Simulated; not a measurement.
System: BaTiO₃, space group P4mm, 5 atoms in the cell.

```
Ba Ti O
1.0
     3.99980    0.00000    0.00000
     0.00000    3.99980    0.00000
     0.00000    0.00000    4.01800
Ba Ti O
1 1 3
Cartesian
  0.0000 0.0000 0.0000
  1.9999 1.9999 1.9688
  0.0000 1.9999 2.0773
  1.9999 0.0000 2.0773
  1.9999 1.9999 0.0763
```

Computed with an electronic-structure code: LDA, built-in PAW, no spin polarisation, no spin-orbit coupling, 7×7×7 k mesh, 420 eV cutoff, Fermi-Dirac smearing of 0.05 eV.

What will the band structure look like? The path is Γ–X–M–Γ–Z–R–A–Z|X–R|M–A.

The material is gapped. The gap along this path is 1.75 eV and indirect, from the valence-band top at A to the conduction-band bottom at Γ; the smallest direct gap is 2.00 eV, at Γ. At M the top valence band lies only 0.05 eV lower. The top valence level at A is a single band, not degenerate (spin aside). The next level lies only 0.08 eV lower. The top valence band spans 1.0 eV and the lowest conduction band 2.4 eV. The direct gaps are 2.55 eV at Z, 3.61 eV at M and 3.66 eV at R.

The PAW data sets were made with another functional. LDA, GGA and most meta-GGA functionals understate gaps. The cell is at −9 GPa in this functional.

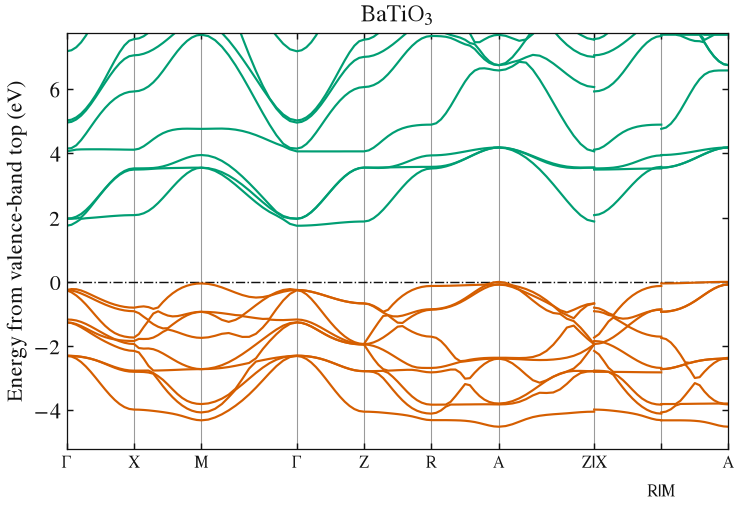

Band structure. Energies are counted from the top of the valence band.

Cost: the LDA band structure behind this (5 atoms in its input) took 32 s on 2 threads of Arm Neoverse N1, with a peak memory of 0.43 GiB. Command: `dft run input.yaml --threads 2 --pin off --max-ram 5632MiB --backend cpu --events-out ev --progress --plain --runs-dir out`. The host was shared, and the program was a development build.
